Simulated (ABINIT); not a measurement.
Two runs on SiO2 (P4_32_12).

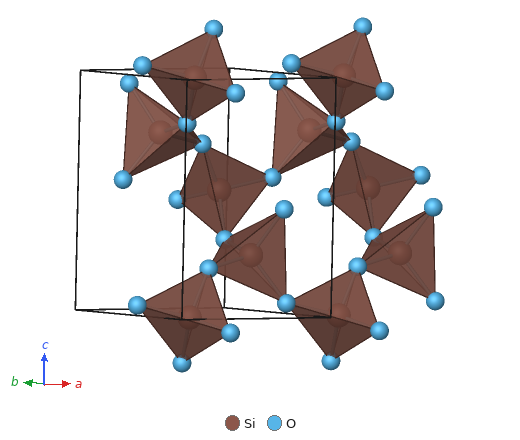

The structure (silicon brown, oxygen blue). 2×1×1 cells are drawn. Some periodic images of atoms are drawn too.

The structure is tetragonal, space group P4_32_12 (No. 96). The conventional cell has a = 4.933 Å, b = 4.933 Å, c = 6.465 Å, α = 90.00°, β = 90.00°, γ = 90.00°. Nearest to Si lie 4 O at 1.62 Å. O has 2 Si at 1.62 Å nearest. Farther neighbours and most contacts between anions are not listed.

```
Si O
1.0
     4.93290    0.00000    0.00000
     0.00000    4.93290    0.00000
     0.00000    0.00000    6.46450
Si O
4 8
Direct
  0.81771 0.81771 0.50000
  0.68229 0.31771 0.25000
  0.18229 0.18229 0.00000
  0.31771 0.68229 0.75000
  0.26834 0.36457 0.80193
  0.13543 0.76834 0.55193
  0.73166 0.63543 0.30193
  0.86457 0.23166 0.05193
  0.76834 0.13543 0.44807
  0.63543 0.73166 0.69807
  0.23166 0.86457 0.94807
  0.36457 0.26834 0.19807
```

The cell and positions come from the Crystallography Open Database and are kept as given unless a step says otherwise.

The first (ABINIT, G0W0 on LDA, norm-conserving files, 2×2×2 mesh, 247 bands, screening to 106.1 eV, Godby-Needs plasmon pole) moved the gap on the mesh from 5.52 eV to 8.43 eV.

**Question.** What gap does the second give (ABINIT, evGW0 on LDA, norm-conserving files, 2×2×2 mesh, 247 bands, screening to 106.1 eV, Godby-Needs plasmon pole, carried to self-consistency)?

8.84 eV, that is +0.41 eV from the first. Updating the levels in G widens the gap a little.

The 2×2×2 mesh is coarse for this cell, which bears on the long-range parts of exchange and screening.

Measured cost of this study's runs, whether or not they are used above (ABINIT, LDA, SiO2, 12 atoms, cutoff 36 Ha), all on 4 MPI ranks of Arm Neoverse V2, shared host:

| run | k-mesh | bands | screening cutoff | frequencies | runs | wall time |
| --- | --- | --- | --- | --- | --- | --- |
| SCF | 4×4×4 | – | – | – | 1 | 87 s |
| states at fixed density | 2×2×2 | 271 | – | – | 1 | 4.2 min |
| screening | 2×2×2 | 247 | 3.9 Ha | plasmon pole | 1 | 3.4 min |
| G0W0 self-energy | 2×2×2 | 247 | 3.9 Ha | plasmon pole | 1 | 77 s |
| evGW0 self-energy, one cycle | 2×2×2 | 247 | 3.9 Ha | plasmon pole | 3 | 9.1 to 9.3 min each |

Each time is that of one step. Some steps read the files of earlier runs, which need not all be listed here.

[Paths, hosts, dates, memory and timing lines, banners, echoed tables and standing remarks are left out of the program output.]

[Logs are printed without paths, hosts, clocks, repeated set-up lines and the standing remarks that a program may print on its own settings, such as how far it seeks lower states.]

[Runs of the session that timed out or met a known fault of the program may be left out.]

[Hosts, paths, dates, database ids (printed as entryN), source tags and the programs' standing remarks are cut or masked in the printed files.]

[G0W0 gaps are taken among the corrected bands and points alone; a level outside them can change the order at an edge.]

[Where the unnamed code stands beside ABINIT at settings called matched, ABINIT's density can come from a denser mesh and the files from another edition; pairs whose starting gaps differed by over 0.03 eV were left out, so agreement reads better than it is.]
